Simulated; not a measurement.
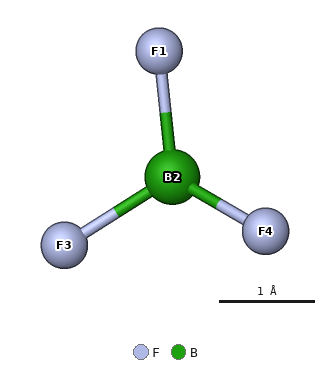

The input geometry (ball-and-stick view, seen at a tilt; atoms are numbered from 1 in the order of the input).

## BF3: geometry relaxation

The run: geometry relaxation of BF3. Method and program: RKS PBE0-D4/def2-TZVP.

Figures and captions count atoms from 1; the log counts them from 0 in places.

Input:
```yaml
crystal:
  periodic: [false, false, false]
  atoms:
    - {symbol: F, position_ang: [-0.229496, -1.239668, 1.253789]}
    - {symbol: B, position_ang: [-0.005527, -0.020855, 0.751469]}
    - {symbol: F, position_ang: [1.251258, 0.462507, 0.872300]}
    - {symbol: F, position_ang: [-1.006701, 0.879218, 0.873574]}
basis:
  gaussian: {orbitals: def2-TZVP}
hamiltonian: {xc: pbe0, dispersion: d4}
relax: {f_tol: 0.005, max_steps: 200}
```

Hardware: 4 threads of Intel Xeon, 31 GiB of memory available, shared host.

Launched with:
```bash
dft run in.yaml --threads 4 --pin off --events-out ev --progress --plain --max-ram 9574MiB
```

The program's output:
```
Functional definition: PBE0
  name "PBE0"
  cite "Adamo & Barone, J. Chem. Phys. 110, 6158 (1999) doi:10.1063/1.478522"
  cite "Perdew, Burke & Ernzerhof, Phys. Rev. Lett. 77, 3865 (1996) doi:10.1103/PhysRevLett.77.3865"
  parent pbe
  parameter a = 0.25
  parameter kappa = 0.804
  parameter beta = 0.06672455060314922
  exchange = (1 - a)*pbe_x(kappa = kappa, mu = beta*pi^2/3) + a*exact_x
  correlation = pbe_c(beta = beta)
637 factors; their error is unknown
mean field evaluation 1: about -8823.7281 eV, gradient 4.6e1 eV
mean field evaluation 2: about -8820.8181 eV, gradient 6.7e1 eV
mean field evaluation 4: about -8826.4844 eV, gradient 5.5e-1 eV
mean field evaluation 8: about -8826.5208 eV, gradient 1.3e-2 eV
mean field -8826.52080750 eV, -324.3686568448 hartree, gradient 7.4e-5 eV, S^2 0.000000; 0 other end points of the search recorded, 0 dependent functions left out
the calculation of the forces begins
reference -8826.52083064 eV, -324.3686576954 hartree; 16, 16 occupied and 108, 108 virtual orbitals, 637 factors
relax step   1: F+E_penalty+E_count = -8826.55374356 eV  Δ(F+E_penalty+E_count) = +0.000e0 eV  max|allowed force component| = 4.334e0 eV/Å  Δτ_max = 0.0000 Å  (22 SCF iters, accepted)
these checks for a lower state are left out or cut short: starts, cluster_reference, orbital_swaps, neighbouring_geometries, increment
637 factors; their error is unknown
mean field evaluation 16: about -8826.9486 eV, gradient 4.5e-3 eV
mean field -8826.98451608 eV, -324.3856978208 hartree, gradient 1.2e-5 eV, S^2 0.000000; 0 other end points of the search recorded, 0 dependent functions left out
the calculation of the forces begins
reference -8826.98453912 eV, -324.3856986675 hartree; 16, 16 occupied and 108, 108 virtual orbitals, 637 factors
relax step   2: F+E_penalty+E_count = -8827.01735920 eV  Δ(F+E_penalty+E_count) = -4.636e-1 eV  max|allowed force component| = 1.824e0 eV/Å  Δτ_max = 0.1958 Å  (31 SCF iters, accepted)
these checks for a lower state are left out or cut short: starts, cluster_reference, orbital_swaps, neighbouring_geometries, increment
637 factors; their error is unknown
mean field -8827.04571135 eV, -324.3879467055 hartree, gradient 1.4e-5 eV, S^2 0.000000; 0 other end points of the search recorded, 0 dependent functions left out
the calculation of the forces begins
reference -8827.04573446 eV, -324.3879475548 hartree; 16, 16 occupied and 108, 108 virtual orbitals, 637 factors
relax step   3: F+E_penalty+E_count = -8827.07860118 eV  Δ(F+E_penalty+E_count) = -6.124e-2 eV  max|allowed force component| = 1.243e0 eV/Å  Δτ_max = 0.0133 Å  (26 SCF iters, accepted)
these checks for a lower state are left out or cut short: starts, cluster_reference, orbital_swaps, neighbouring_geometries, increment
637 factors; their error is unknown
mean field evaluation 32: about -8827.0923 eV, gradient 2.3e-5 eV
mean field -8827.09226152 eV, -324.3896573927 hartree, gradient 1.3e-5 eV, S^2 0.000000; 0 other end points of the search recorded, 0 dependent functions left out
the calculation of the forces begins
reference -8827.09228476 eV, -324.3896582471 hartree; 16, 16 occupied and 108, 108 virtual orbitals, 637 factors
relax step   4: F+E_penalty+E_count = -8827.12522894 eV  Δ(F+E_penalty+E_count) = -4.663e-2 eV  max|allowed force component| = 7.851e-2 eV/Å  Δτ_max = 0.0237 Å  (27 SCF iters, accepted)
these checks for a lower state are left out or cut short: starts, cluster_reference, orbital_swaps, neighbouring_geometries, increment
637 factors; their error is unknown
mean field -8827.09240402 eV, -324.3896626297 hartree, gradient 1.3e-5 eV, S^2 0.000000; 0 other end points of the search recorded, 0 dependent functions left out
the calculation of the forces begins
reference -8827.09242728 eV, -324.3896634844 hartree; 16, 16 occupied and 108, 108 virtual orbitals, 637 factors
relax step   5: F+E_penalty+E_count = -8827.12537569 eV  Δ(F+E_penalty+E_count) = -1.468e-4 eV  max|allowed force component| = 6.434e-4 eV/Å  Δτ_max = 0.0015 Å  (28 SCF iters, accepted)
```

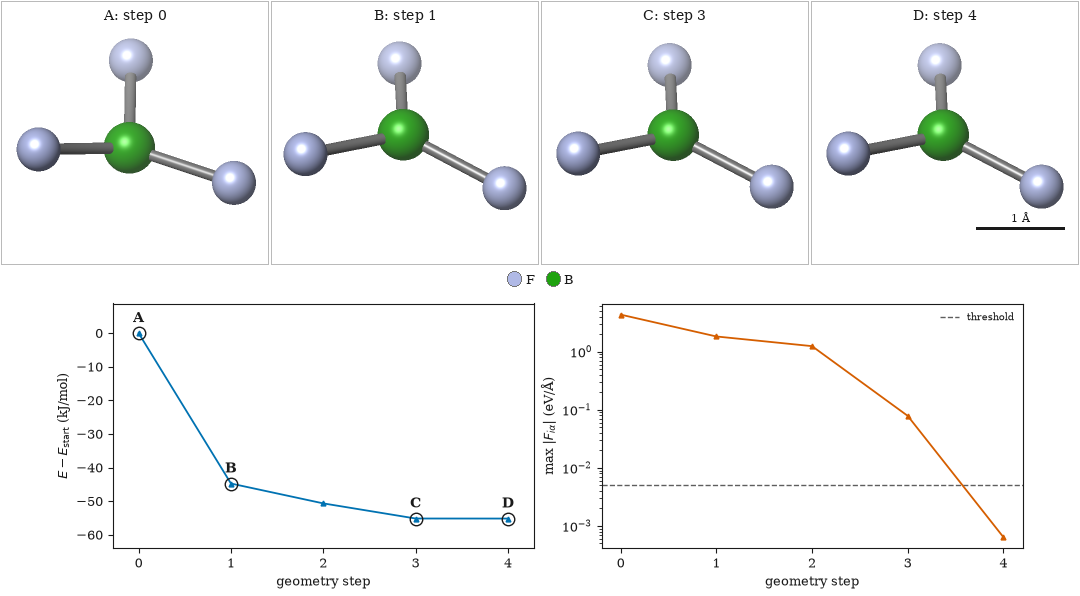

Frames of the relaxation (ball-and-stick view, seen at a tilt) above the curves, on which the letters mark them (the first geometry is step 0 here and step 1 in the log).

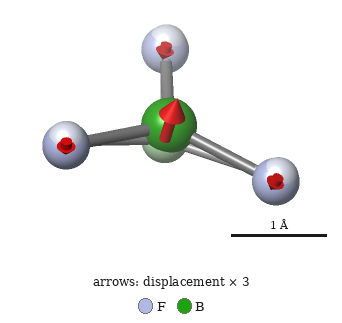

Start (faint) and end (solid) with the displacements as red arrows, magnified 3 times (ball-and-stick view, seen at a tilt). The two geometries are laid on each other by the best rigid fit. The atom that moves furthest after the best rigid fit is B2 (0.19 Å). Largest moves by element: B 0.19 Å, F 0.07 Å. Among the contacts that change: B2–F3 1.352 → 1.311 Å, F1–B2 1.337 → 1.311 Å. Among the angles that change: F3–B2–F4 116.3° → 120.0°, F1–B2–F3 116.6° → 120.0°. The energy falls by 55.2 kJ/mol in 4 geometry steps. Largest force component: 4.3 eV/Å at the start, 0.00064 eV/Å at the end. (Atoms are counted from 1 in the order of the input.)

```
637 factors; their error is unknown
mean field -8827.09240402 eV, -324.3896626297 hartree, gradient 2.5e-5 eV, S^2 0.000000; 1 other end points of the search recorded, 0 dependent functions left out
the calculation of the forces begins
reference -8827.09242728 eV, -324.3896634844 hartree; 16, 16 occupied and 108, 108 virtual orbitals, 637 factors
Total energy: -8827.12539894 eV, -324.3908751707 hartree
Atom 0 at    -0.230839    -1.245273     1.188965 Å, force     0.000055     0.000373    -0.000078 eV/Å
Atom 1 at     0.002384     0.020306     0.937781 Å, force    -0.000109    -0.000643     0.000141 eV/Å
Atom 2 at     1.235666     0.447172     0.811547 Å, force     0.000218     0.000109    -0.000033 eV/Å
Atom 3 at    -0.997677     0.858997     0.812839 Å, force    -0.000163     0.000162    -0.000030 eV/Å
Dipole moment:     0.000002     0.000016    -0.000004 e Å
```

Trajectory as extended XYZ (Å, eV, eV/Å), 5 frames, from step=1 to step=5:
```
4
Properties=species:S:1:pos:R:3:forces:R:3 step=1 energy=-8826.55374
F    -0.2295   -1.2397    1.2538    0.1007   0.5747  -1.5995
B    -0.0055   -0.0209    0.7515    0.2536   1.3198   4.3336
F     1.2513    0.4625    0.8723   -1.3330  -0.7325  -1.3669
F    -1.0067    0.8792    0.8736    0.9787  -1.1619  -1.3671
4
Properties=species:S:1:pos:R:3:forces:R:3 step=2 energy=-8827.01736
F    -0.2368   -1.2784    1.1948    0.3018   1.6505  -0.2894
B     0.0021    0.0195    0.9429    0.0382   0.1840  -0.1560
F     1.2722    0.4579    0.8061   -1.8238  -0.6115   0.2235
F    -1.0280    0.8822    0.8074    1.4838  -1.2230   0.2219
4
Properties=species:S:1:pos:R:3:forces:R:3 step=3 energy=-8827.07860
F    -0.2346   -1.2664    1.1925    0.1988   1.0896  -0.1881
B     0.0022    0.0198    0.9416    0.0314   0.1511  -0.1172
F     1.2597    0.4538    0.8079   -1.2430  -0.4117   0.1531
F    -1.0177    0.8739    0.8091    1.0128  -0.8291   0.1521
4
Properties=species:S:1:pos:R:3:forces:R:3 step=4 energy=-8827.12523
F    -0.2309   -1.2461    1.1892    0.0086   0.0511  -0.0104
B     0.0023    0.0203    0.9377    0.0052   0.0201  -0.0031
F     1.2372    0.4473    0.8115   -0.0785  -0.0221   0.0068
F    -0.9990    0.8597    0.8127    0.0648  -0.0491   0.0068
4
Properties=species:S:1:pos:R:3:forces:R:3 step=5 energy=-8827.12538
F    -0.2308   -1.2453    1.1890    0.0001   0.0004  -0.0001
B     0.0024    0.0203    0.9378   -0.0001  -0.0006   0.0001
F     1.2357    0.4472    0.8115    0.0002   0.0001   0.0000
F    -0.9977    0.8590    0.8128   -0.0002   0.0002   0.0000
```

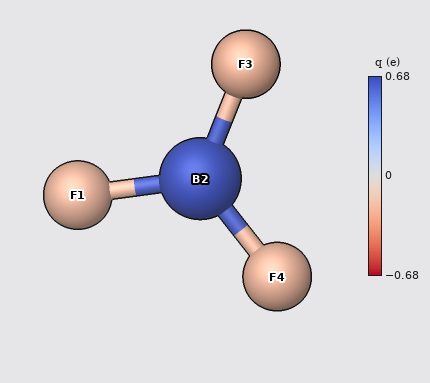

Mulliken charges, as the colour of each atom (ball-and-stick view, seen on its broad side; atoms are numbered from 1 in the order of the input; Mulliken charges depend strongly on the basis). By element: F −0.22 and B +0.65 e.

Results in brief:

| quantity | value |
| --- | --- |
| outcome | converged |
| total energy | −8827.1254 eV |
| mean-field energy | −8827.0924 eV |
| dispersion energy | −0.0330 eV |
| SCF solution under orbital rotations | stable |
| largest force (length of the vector) at the end | 0.001 eV/Å |
| dipole moment | 0.00 D |
| wall time | 2.1 s (CPU time 7 s) |
| peak memory | 0.45 GiB |
